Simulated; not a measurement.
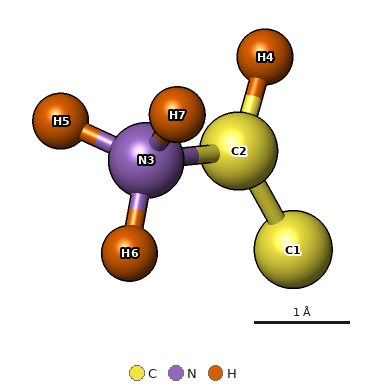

**Figure 1.** The input geometry (ball-and-stick view, seen at a tilt; atoms are numbered from 1 in the order of the input). Bond lengths as drawn: C–C 1.31 Å, C–H 1.09 Å, C–N 1.45 Å and H–N 1.03 Å.

## Single-point calculation, with input and output: C$_{2}$H$_{4}$N (charge +1)

System: C$_{2}$H$_{4}$N, charge +1.
Method: RKS PBE0-D4/def2-TZVPP.

The geometry comes from this level: PBE0-D4/def2-TZVP.

## Input file
```yaml
crystal:
  periodic: [false, false, false]
  atoms:
    - {symbol: C, position_ang: [-1.053538, -0.567538, -0.651183]}
    - {symbol: C, position_ang: [-0.374466, -0.082807, 0.364856]}
    - {symbol: N, position_ang: [1.018555, 0.325606, 0.288682]}
    - {symbol: H, position_ang: [-0.896874, 0.014792, 1.318041]}
    - {symbol: H, position_ang: [1.603460, -0.216006, 0.936264]}
    - {symbol: H, position_ang: [1.397490, 0.186539, -0.654835]}
    - {symbol: H, position_ang: [1.130329, 1.320034, 0.519846]}
basis:
  gaussian: {orbitals: def2-TZVPP}
total_charge: 1
hamiltonian: {xc: pbe0, dispersion: d4}
output: {orbitals: {seedname: orbitals}}
```

Command:
```bash
dft run in.yaml --threads 2 --pin off --events-out ev --progress --plain --max-ram 4352MiB
```

## Output
```
Functional definition: PBE0
  name "PBE0"
  cite "Adamo & Barone, J. Chem. Phys. 110, 6158 (1999) doi:10.1063/1.478522"
  cite "Perdew, Burke & Ernzerhof, Phys. Rev. Lett. 77, 3865 (1996) doi:10.1103/PhysRevLett.77.3865"
  parent pbe
  parameter a = 0.25
  parameter kappa = 0.804
  parameter beta = 0.06672455060314922
  exchange = (1 - a)*pbe_x(kappa = kappa, mu = beta*pi^2/3) + a*exact_x
  correlation = pbe_c(beta = beta)
751 factors; their error is unknown
mean field evaluation 1: about -3603.7979 eV, gradient 7.2e1 eV
mean field evaluation 2: about -3598.7603 eV, gradient 8.4e1 eV
mean field evaluation 4: about -3613.8994 eV, gradient 4.6e0 eV
mean field evaluation 8: about -3613.9514 eV, gradient 2.5e-1 eV
mean field evaluation 16: about -3613.9516 eV, gradient 8.7e-5 eV
mean field -3613.95161556 eV, -132.8102722475 hartree, gradient 1.9e-5 eV, S^2 0.000000; 0 other end points of the search recorded, 0 dependent functions left out
reference -3613.95163841 eV, -132.8102730873 hartree; 11, 11 occupied and 138, 138 virtual orbitals, 751 factors
Total energy: -3614.00736689 eV, -132.8123210710 hartree
```

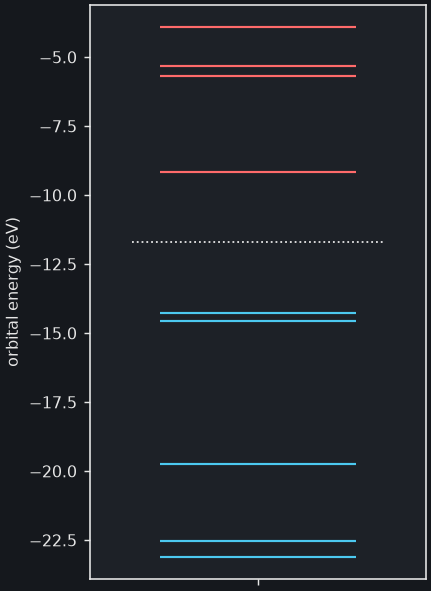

**Figure 2.** Orbital energies near the frontier; the dotted line parts filled from empty levels, and levels within 0.02 eV of each other stand side by side. Highest filled −14.26 eV, lowest empty −9.16 eV, 5.10 eV apart.

## Summary

```tsv
quantity	value
outcome	converged
total energy	−3614.0074 eV
mean-field energy	−3613.9516 eV
dispersion energy	−0.0557 eV
SCF solution under orbital rotations	stable
HOMO	−14.26 eV
LUMO	−9.16 eV
hardware	2 threads of Arm Neoverse V2, 23 GiB of memory available, shared host
wall time	1.3 s (CPU time 2.5 s)
peak memory	0.2 GiB
```
